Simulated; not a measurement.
# EPR of an O vacancy holding one electron in MgO, from first principles

Density-functional theory (PBE) gave the hyperfine couplings of this centre in MgO (spin 1/2; the cell carries a charge of +1), and a spin Hamiltonian with them the powder spectrum at 9.4 GHz, with a chosen line width of 1 mT. Nothing here is fitted to an experiment.

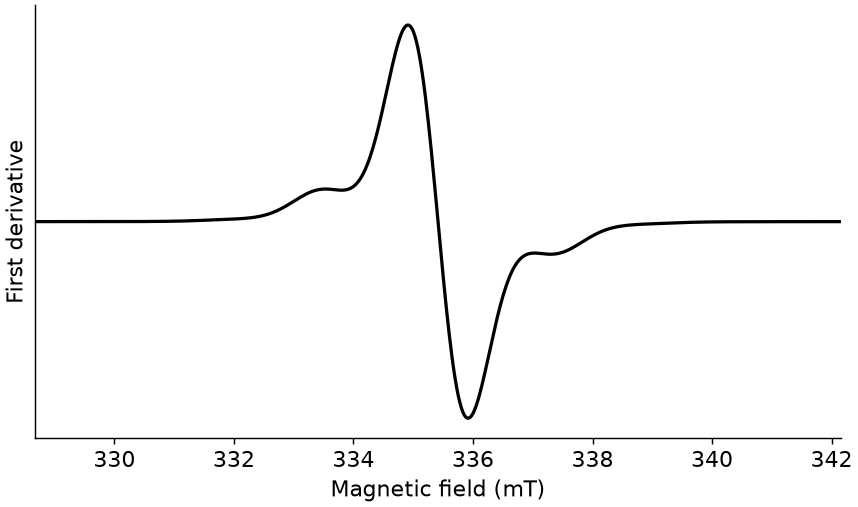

| nucleus | number | distance (Å) | abundance (%) | A_iso (MHz) | principal values (MHz) |
| --- | --- | --- | --- | --- | --- |
| ¹⁷O | 12 | 2.96 | 0.04 | −37.4 | −40.5, −35.9, −35.7 |
| ²⁵Mg | 6 | 2.19 | 10 | −18.1 | −20.5, −16.9, −16.9 |

Without any nuclei the signal would lie at 335.4 mT (g = 2.0023). The g value is the free electron's, not a computed one. The cell has 31 atoms, which puts neighbouring centres 7.3 Å apart. That is far more crowded than in a dilute crystal. Atoms that lie as near to a neighbouring centre as to this one are left out.

Wall times in the study that this comes from, which may hold more runs than are used here (Mg16O15, 31 atoms, charge +1), on shared hosts:

| program | run | level | k-mesh | cutoff | hardware | wall time |
| --- | --- | --- | --- | --- | --- | --- |
| unnamed code | relaxation of atoms | PBE, spin-polarised | 2×2×2 | 420 eV | 4 threads of Arm Neoverse V2 | 9.9 s |
| unnamed code | SCF | PBE, spin-polarised | 2×2×2 | 420 eV | 4 threads of Arm Neoverse V2 | 5.4 s |
